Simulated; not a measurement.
# ScGaN: what a guessed cell relaxes into

Where does this trial cell of ScGaN go when cell and atoms are let free?

Method: DFT PBE, scalar-relativistic, plane waves, PAW.

## 1. The structure to begin with

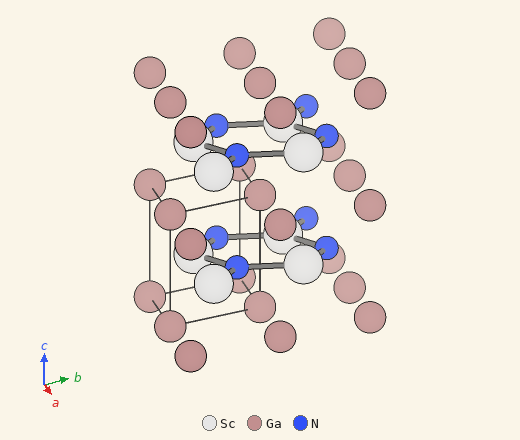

The starting structure, seen slightly off an axis (scandium white, gallium pink, nitrogen blue). 2×2×2 cells are drawn. Atoms on the faces are drawn again on the opposite ones.

Coordinates:

```
Sc Ga N
1.0
     3.87550    0.00000    0.00000
    -1.93775    3.35628    0.00000
     0.00000    0.00000    3.83681
Sc Ga N
1 1 1
Direct
  0.66667 0.33333 0.50000
  0.00000 0.00000 0.00000
  0.33333 0.66667 0.50000
```

The cell is invented: species swapped into a database cell of HoZnSi (P-6m2, No. 187), with Ga on the Ho sites, Sc on the Zn sites and N on the Si sites. Its size is a rough estimate.

## 2. Probe: one point on a coarse mesh

Contents of input.yaml:

```yaml
crystal:
  lattice:
    - [3.87550105, 0.0, 0.0]
    - [-1.93775052, 3.35628236, 0.0]
    - [0.0, 0.0, 3.83680792]
  atoms:
    - { symbol: Sc, position: [0.66666667, 0.33333333, 0.5] }
    - { symbol: Ga, position: [0.0, 0.0, 0.0] }
    - { symbol: "N", position: [0.33333333, 0.66666667, 0.5] }
basis:
  ecutwfc: 420
kpoints:
  mp_grid: { grid: [6, 6, 4] }
hamiltonian:
  xc: pbe
scf:
  occupations: { method: gaussian, width: 0.1 }
  lower_state_search: "off"
output:
  forces: true
  stress: true
  eigenvalues: true
```

Run with:

```
$ dft run input.yaml --threads 1 --pin off --max-ram 2560MiB --backend cpu --events-out ev --progress --plain --runs-dir out
```

The log of the run, cut to the lines that bear on the results:

```text
Warning: RAYON_NUM_THREADS=1 ignored (pool sized by the plan → 1); use --threads N
[...]
Pseudopotentials: kind: paw
Pseudopotential: Sc, paw, valence charge 11, recommended cutoff 420 eV (normal), Sc.paw
Pseudopotential: Ga, paw, valence charge 13, recommended cutoff 420 eV (normal), Ga.paw
Pseudopotential: N, paw, valence charge 5, recommended cutoff 420 eV (normal), N.paw
Functional definition: PBE
[...]
Crystal: 3 atoms, lattice volume = 49.906 Å³
Basis set: ecut = 420 eV, 985 PW (Γ), exchange–correlation on 54×54×54 points (8 copies of the dense FFT grid, shifted against one another)
Bands: 19, of which v1, the nominal top of the filled ones, is band 15 counted from 1 (14 counted from 0)
Symmetry: 12 space group operations
[...]
Free energy (F): -6303.610423 eV
[...]
E sigma→0 (E₀):  -6303.604998 eV
Entropy (-TS):   -0.010850 eV (-3.617 meV/atom)
Fermi energy:    9.184140 eV
[...]
--- Forces (eV/Å), atoms counted from 1 ---
  atom   1  Sc    -0.00000000     0.00000000     0.00000000
  atom   2  Ga     0.00000000     0.00000000     0.00000000
  atom   3  N      0.00000000     0.00000000     0.00000000
[...]
--- Stress (GPa, compression-positive) ---
      -15.430628      -0.000000      -0.000000
       -0.000000     -15.430628      -0.000000
       -0.000000      -0.000000       9.414357
  P = ⅓ Tr σ = -7.1490 GPa (-71.490 kbar)
--- Band table (eV; the first three rows and the last of 21) ---
  k-point 0: bands = ["-40.1201", "-18.7952", "-18.7128", "-18.7128", "-5.7530", "-5.7057", "-5.7057", "-5.6577", "-5.6577", "-4.3043", "3.1134", "6.0503", "6.0503", "7.3026", "10.6728", "11.7651", "11.7651", "12.9729", "12.9729"]
[...]
```

Run time: 3.5 s. Hardware: 1 thread of AMD EPYC (Zen 3), shared host; peak memory 0.35 GiB.

The probe gives pressure -7.1 GPa, largest force 0.00 eV/Å, gap on this mesh none (metal). A cheap, loose relaxation comes first.

## 3. Spin check on a coarse mesh

Edit input.yaml of step 2 so:

```diff
@@ -8,3 +8,3 @@
     - { symbol: Ga, position: [0.0, 0.0, 0.0] }
-    - { symbol: "N", position: [0.33333333, 0.66666667, 0.5] }
+    - { symbol: "N", position: [0.33333333, 0.66666667, 0.5], spin: 1.0 }
 basis:
@@ -22 +22,4 @@
   eigenvalues: true
+  populations: true
+magnetization:
+  spin_polarized: true
```

Run with:

```
$ dft run input.yaml --threads 1 --pin off --max-ram 2560MiB --backend cpu --events-out ev --progress --plain --runs-dir out
```

The log of the run, cut to the lines that bear on the results:

```text
[...]
SCF converged after 18 iterations
Magnetization: -0.0000 μB (14.5000 up, 14.5000 down)
Absolute magnetization: 0.0001 μB (∫|ρ↑−ρ↓|, with the PAW one-centre terms)
Spin contamination: 0.0000 ħ² per cell (⟨S²⟩ above its minimum at these occupations)
[...]
--- Band table (eV; the first three rows and the last of 42) ---
  k-point 0 ↑: bands = ["-40.1201", "-18.7953", "-18.7129", "-18.7129", "-5.7528", "-5.7055", "-5.7055", "-5.6576", "-5.6576", "-4.3043", "3.1134", "6.0502", "6.0502", "7.3026", "10.6727", "11.7651", "11.7651", "12.9729", "12.9729"]
[...]
--- Löwdin populations: 3 sites ---
  site symbol       q [e]    m [muB]
     0     Sc     10.1288    -0.0000
     1     Ga     13.1308    -0.0000
     2      N      5.6715     0.0000
  spilling = 0.002379 (of n_electrons = 29.000000)
```

It took 18 s on 1 thread of AMD EPYC (Zen 3), shared host; peak memory 0.37 GiB.

Per atom:

| atom | Löwdin electrons |
| --- | --- |
| Sc1 | 10.13 |
| Ga2 | 13.13 |
| N3 | 5.67 |

The same cell is solved with trial moments on N. The largest site moment that stays is 0.00 μB and the cell's total 0.00 μB. The workflow keeps spin only above 0.25 μB on a site, so the next run goes without spin.

(Part 1 of 4 ends here.)
